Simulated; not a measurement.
# TiAl: energy over volume and cell shape

How does the energy of TiAl (Pm-3m, No. 221; 2 atoms in the cell) change over two coordinates at once? A grid of runs gives the map.

Method: DFT PBEsol, scalar-relativistic, plane waves, PAW.

## 1. The structure to begin with

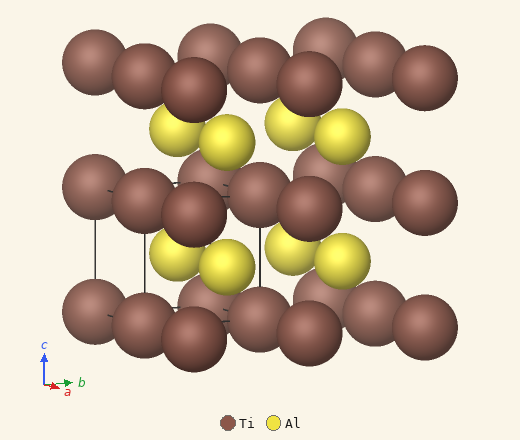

Start, viewed slightly off an axis; titanium brown, aluminium yellow. 2×2×2 cells are drawn. Atoms on the faces are drawn again on the opposite ones.

Coordinates:

```xyz
2
Lattice="3.1564 0.0000 0.0000 0.0000 3.1564 0.0000 0.0000 0.0000 3.1564" Properties=species:S:1:pos:R:3 pbc="T T T"
Ti    0.0000    0.0000    0.0000
Al    1.5782    1.5782    1.5782
```

It goes back to an entry of the Materials Project, which need not be the stable form.

This cell was relaxed beforehand with the same method: volume 15.72 Å³/atom, gap on the mesh none (metal).

## 2. The zero of the map

Contents of input.yaml:

```yaml
crystal:
  lattice:
    - [3.1563759507, 0.0, 0.0]
    - [0.0, 3.1563759507, 0.0]
    - [0.0, 0.0, 3.1563759507]
  atoms:
    - { symbol: Ti, position: [0.0, 0.0, 0.0] }
    - { symbol: Al, position: [0.5, 0.5, 0.5] }
basis:
  ecutwfc: 520.0
kpoints:
  mp_grid: { grid: [16, 16, 16] }
hamiltonian:
  xc: pbesol
scf:
  occupations: { method: gaussian, width: 0.15 }
output:
  forces: true
  stress: true
  eigenvalues: true
  write_density: true
  write_potential: true
  elf: true
  volumetric_format: npy
```

The run is started by

```bash
$ dft run input.yaml --threads 1 --pin off --max-ram 2048MiB --backend cpu --events-out ev --progress --plain --runs-dir out
```

The log of the run, shortened:

```text
Warning: RAYON_NUM_THREADS=1 ignored (pool sized by the plan → 1); use --threads N
[...]
Pseudopotentials: kind: paw
Pseudopotential: Ti, paw, valence charge 12, recommended cutoff 420 eV (normal), Ti.paw
Pseudopotential: Al, paw, valence charge 3, recommended cutoff 420 eV (normal), Al.paw
Functional definition: PBEsol
[...]
Crystal: 2 atoms, lattice volume = 31.446 Å³
Basis set: ecut = 520 eV, 847 PW (Γ), exchange–correlation on 48×48×48 points (8 copies of the dense FFT grid, shifted against one another)
Bands: 12, of which v1, the nominal top of the filled ones, is band 8 counted from 1 (7 counted from 0)
Symmetry: 48 space group operations
Space group: Pm-3m (ITA 221), of the structure as read, at distance tolerance 3.2e-5 Å
k-points: 165 of 4096
[...]
SCF iter   1: F=—  HF=-2999.002552 eV  |F-HF|=—  |Δ(HF+E_count)|=         —  Δρ=5.23e-3  dr2=1.30e-2  ethr=1.77e-3  ⟨swp⟩=5.0  Hψ=10237  notcnv=0
[...]
SCF iter   6: F=-2998.998644 eV  HF=-2998.998644 eV  |F-HF|=3.64e-12  |Δ(HF+E_count)|=   2.05e-9  Δρ=5.30e-7  dr2=4.32e-11  ethr=1.02e-10  ⟨swp⟩=4.8  Hψ=9059  notcnv=0
[...]
SCF converged after 6 iterations
Free energy (F): -2998.998644 eV
[...]
E sigma→0 (E₀):  -2998.984807 eV
Entropy (-TS):   -0.027673 eV (-13.837 meV/atom)
Fermi energy:    11.637962 eV
[...]
--- Forces (eV/Å), atoms counted from 1 ---
  atom   1  Ti    -0.00000000     0.00000000    -0.00000000
  atom   2  Al     0.00000000    -0.00000000    -0.00000000
[...]
--- Stress (GPa, compression-positive) ---
        0.030464      -0.000000       0.000000
        0.000000       0.030464      -0.000000
        0.000000       0.000000       0.030464
  P = ⅓ Tr σ = 0.0305 GPa (0.305 kbar)
--- Band table (eV; the first three rows and the last of 165) ---
  k-point 0: bands = ["-44.9545", "-21.2644", "-21.2644", "-21.2644", "2.2851", "10.1503", "10.1503", "13.4824", "13.4824", "13.4824", "16.1508", "16.1508"]
[...]
```

Wall time 8.8 s (1 thread of AMD EPYC 7R43 (Zen 3), shared host); peak memory 0.43 GiB.

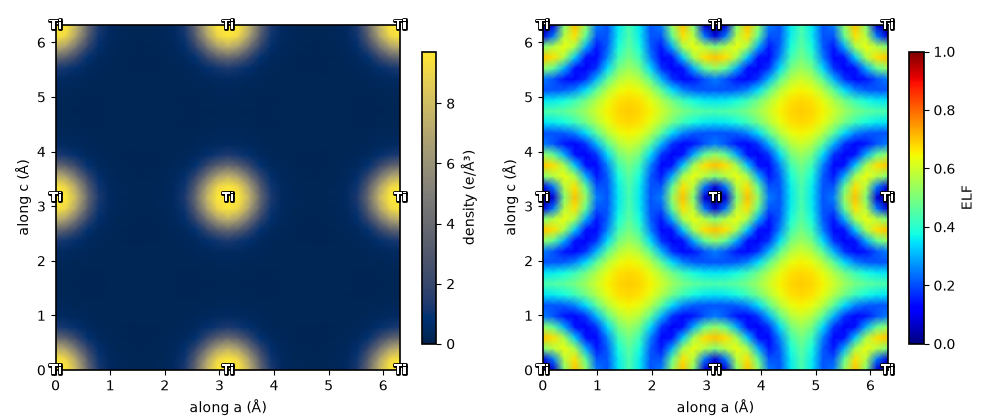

Density (left) and ELF (right) in a lattice plane of the grid's cell (edges 3.16 and 3.16 Å, at 0.000 of the third edge), which holds Ti. Only atoms in the plane are labelled. Both are smooth fields of the valence electrons: close to the nuclei they are not physical.

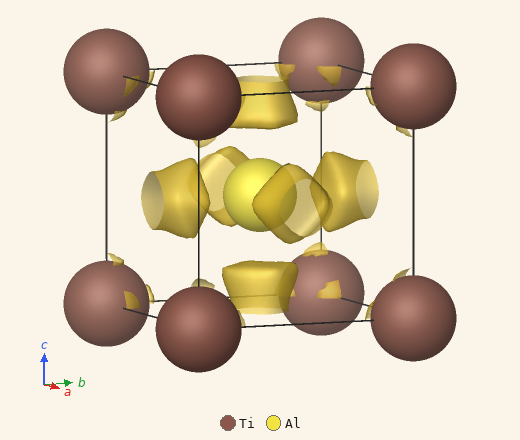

Surface of ELF = 0.65, drawn in one cell.

The highest ELF values outside the cores: 0.71 on the Al–Al line, 1.2 Å from Al.

## 3. The grid

The energy is mapped over volume and the cell's shape.

- volume per atom: 5 values from 14.46 to 16.98 Å³
- c/a of the conventional cell: 7 values from 0.831 to 1.449

Nothing else is relaxed (symmetry fixes all fractional coordinates). Energies count from the relaxed crystal. Points are written as (first, second).

Of the runs on the grid, 7 are shown in the steps below; the others differ only in the two coordinates.

## 4. The run at (16.35 Å³, 0.831)

Contents of input.yaml:

```yaml
crystal:
  lattice:
    - [3.4018792003, 0.0, 0.0]
    - [0.0, 3.4018792003, 0.0]
    - [0.0, 0.0, 2.8259410517]
  atoms:
    - { symbol: Ti, position: [0.0, 0.0, 0.0] }
    - { symbol: Al, position: [0.5, 0.5, 0.5] }
basis:
  ecutwfc: 520.0
kpoints:
  mp_grid: { grid: [16, 16, 16] }
hamiltonian:
  xc: pbesol
scf:
  occupations: { method: gaussian, width: 0.15 }
output:
  forces: true
  stress: true
  eigenvalues: true
```

The run is started by

```bash
$ dft run input.yaml --threads 1 --pin off --max-ram 2048MiB --backend cpu --events-out ev --progress --plain --runs-dir out
```

The log of the run, shortened:

```text
Warning: RAYON_NUM_THREADS=1 ignored (pool sized by the plan → 1); use --threads N
[...]
[... 4 set-up lines as earlier in the session ...]
[...]
Crystal: 2 atoms, lattice volume = 32.704 Å³
Basis set: ecut = 520 eV, 883 PW (Γ), exchange–correlation on 54×54×48 points (8 copies of the dense FFT grid, shifted against one another)
Bands: 12, of which v1, the nominal top of the filled ones, is band 8 counted from 1 (7 counted from 0)
Symmetry: 16 space group operations
Space group: P4/mmm (ITA 123), of the structure as read, at distance tolerance 3.2e-5 Å
k-points: 405 of 4096
[...]
SCF iter   1: F=—  HF=-2999.005022 eV  |F-HF|=—  |Δ(HF+E_count)|=         —  Δρ=5.23e-3  dr2=4.25e-3  ethr=1.77e-3  ⟨swp⟩=5.0  Hψ=24295  notcnv=0
[...]
SCF iter   6: F=-2999.004199 eV  HF=-2999.004199 eV  |F-HF|=1.19e-10  |Δ(HF+E_count)|=   2.41e-8  Δρ=9.48e-7  dr2=2.17e-10  ethr=5.04e-10  ⟨swp⟩=2.2  Hψ=16721  notcnv=0
[...]
SCF converged after 6 iterations
Free energy (F): -2999.004199 eV
[...]
E sigma→0 (E₀):  -2998.989464 eV
Entropy (-TS):   -0.029470 eV (-14.735 meV/atom)
Fermi energy:    11.007186 eV
[...]
--- Forces (eV/Å), atoms counted from 1 ---
  atom   1  Ti     0.00000000     0.00000000     0.00000000
  atom   2  Al     0.00000000    -0.00000000     0.00000000
[...]
--- Stress (GPa, compression-positive) ---
       -3.648432       0.000000       0.000000
        0.000000      -3.648432       0.000000
        0.000000       0.000000      -2.248948
  P = ⅓ Tr σ = -3.1819 GPa (-31.819 kbar)
--- Band table (eV; the first three rows and the last of 405) ---
  k-point 0: bands = ["-45.5400", "-21.9325", "-21.9325", "-21.5926", "1.9077", "9.4866", "9.7846", "12.2600", "13.3716", "13.3716", "13.8579", "13.8579"]
[...]
```

Wall time 11 s (1 thread of AMD EPYC 7R43 (Zen 3), shared host); peak memory 0.53 GiB.

That is −2.8 meV/atom from the zero.

## 5. Point (16.35 Å³, 1.000)

input.yaml: that of step 4 with these lines changed.

```diff
@@ -2,5 +2,5 @@
   lattice:
-    - [3.4018792003, 0.0, 0.0]
-    - [0.0, 3.4018792003, 0.0]
-    - [0.0, 0.0, 2.8259410517]
+    - [3.1979153089, 0.0, 0.0]
+    - [0.0, 3.1979153089, 0.0]
+    - [0.0, 0.0, 3.1979153089]
   atoms:
```

The run is started by

```bash
$ dft run input.yaml --threads 1 --pin off --max-ram 2048MiB --backend cpu --events-out ev --progress --plain --runs-dir out
```

The log of the run, shortened:

```text
Warning: RAYON_NUM_THREADS=1 ignored (pool sized by the plan → 1); use --threads N
[...]
[... 4 set-up lines as earlier in the session ...]
[...]
Crystal: 2 atoms, lattice volume = 32.704 Å³
Basis set: ecut = 520 eV, 895 PW (Γ), exchange–correlation on 48×48×48 points (8 copies of the dense FFT grid, shifted against one another)
Bands: 12, of which v1, the nominal top of the filled ones, is band 8 counted from 1 (7 counted from 0)
[... 2 set-up lines as earlier in the session ...]
k-points: 165 of 4096
[...]
SCF iter   1: F=—  HF=-2998.984856 eV  |F-HF|=—  |Δ(HF+E_count)|=         —  Δρ=4.77e-3  dr2=1.11e-2  ethr=1.77e-3  ⟨swp⟩=5.0  Hψ=10219  notcnv=0
[...]
SCF iter   6: F=-2998.981458 eV  HF=-2998.981458 eV  |F-HF|=8.19e-12  |Δ(HF+E_count)|=   1.22e-9  Δρ=7.24e-7  dr2=7.75e-11  ethr=2.20e-10  ⟨swp⟩=2.4  Hψ=6298  notcnv=0
[...]
SCF converged after 6 iterations
Free energy (F): -2998.981458 eV
[...]
E sigma→0 (E₀):  -2998.966912 eV
Entropy (-TS):   -0.029092 eV (-14.546 meV/atom)
Fermi energy:    11.114999 eV
[...]
--- Forces (eV/Å), atoms counted from 1 ---
  atom   1  Ti    -0.00000000     0.00000000     0.00000000
  atom   2  Al     0.00000000     0.00000000     0.00000000
[...]
--- Stress (GPa, compression-positive) ---
       -4.265601      -0.000000       0.000000
        0.000000      -4.265601       0.000000
        0.000000      -0.000000      -4.265601
  P = ⅓ Tr σ = -4.2656 GPa (-42.656 kbar)
--- Band table (eV; the first three rows and the last of 165) ---
  k-point 0: bands = ["-45.5591", "-21.8702", "-21.8702", "-21.8702", "1.9366", "9.7206", "9.7206", "12.8702", "12.8702", "12.8702", "15.4418", "15.4418"]
[...]
```

Wall time 4.2 s (1 thread of AMD EPYC 7R43 (Zen 3), shared host); peak memory 0.43 GiB.

Energy on the map's scale: 9 meV/atom.

## 6. Grid point (16.35 Å³, 1.204)

input.yaml: that of step 5 with these lines changed.

```diff
@@ -2,5 +2,5 @@
   lattice:
-    - [3.1979153089, 0.0, 0.0]
-    - [0.0, 3.1979153089, 0.0]
-    - [0.0, 0.0, 3.1979153089]
+    - [3.0062669188, 0.0, 0.0]
+    - [0.0, 3.0062669188, 0.0]
+    - [0.0, 0.0, 3.6186434901]
   atoms:
```

The run is started by

```bash
$ dft run input.yaml --threads 1 --pin off --max-ram 2048MiB --backend cpu --events-out ev --progress --plain --runs-dir out
```

The log of the run, shortened:

```text
Warning: RAYON_NUM_THREADS=1 ignored (pool sized by the plan → 1); use --threads N
[...]
[... 4 set-up lines as earlier in the session ...]
[...]
Crystal: 2 atoms, lattice volume = 32.704 Å³
Basis set: ecut = 520 eV, 901 PW (Γ), exchange–correlation on 48×48×54 points (8 copies of the dense FFT grid, shifted against one another)
Bands: 12, of which v1, the nominal top of the filled ones, is band 8 counted from 1 (7 counted from 0)
[... 2 set-up lines as earlier in the session ...]
k-points: 405 of 4096
[...]
SCF iter   1: F=—  HF=-2999.132423 eV  |F-HF|=—  |Δ(HF+E_count)|=         —  Δρ=3.49e-3  dr2=4.99e-3  ethr=1.77e-3  ⟨swp⟩=5.0  Hψ=24416  notcnv=0
[...]
the search or the solves at the SCF's close seem to have found levels that the self-consistency loop had missed (the run counts 1). By its estimate they hold under 1e-12 electrons; where the run keeps them, the occupations were computed again with them
[...]
SCF converged after 6 iterations
Free energy (F): -2999.130925 eV
[...]
E sigma→0 (E₀):  -2999.118507 eV
Entropy (-TS):   -0.024835 eV (-12.418 meV/atom)
Fermi energy:    10.924502 eV
[...]
--- Forces (eV/Å), atoms counted from 1 ---
  atom   1  Ti     0.00000000     0.00000000     0.00000000
  atom   2  Al     0.00000000     0.00000000     0.00000000
[...]
--- Stress (GPa, compression-positive) ---
       -7.165941       0.000000       0.000000
        0.000000      -7.165941       0.000000
        0.000000       0.000000       1.720010
  P = ⅓ Tr σ = -4.2040 GPa (-42.040 kbar)
--- Band table (eV; the first three rows and the last of 405) ---
  k-point 0: bands = ["-45.5681", "-22.0059", "-21.7774", "-21.7774", "1.9018", "9.3807", "9.9062", "12.5475", "12.7380", "12.7380", "13.4737", "17.1950"]
[...]
```

Run time: 19 s. Hardware: 1 thread of AMD EPYC 7R43 (Zen 3), shared host; peak memory 0.54 GiB.

Energy on the map's scale: −66 meV/atom.

[end of part 1 of 2]
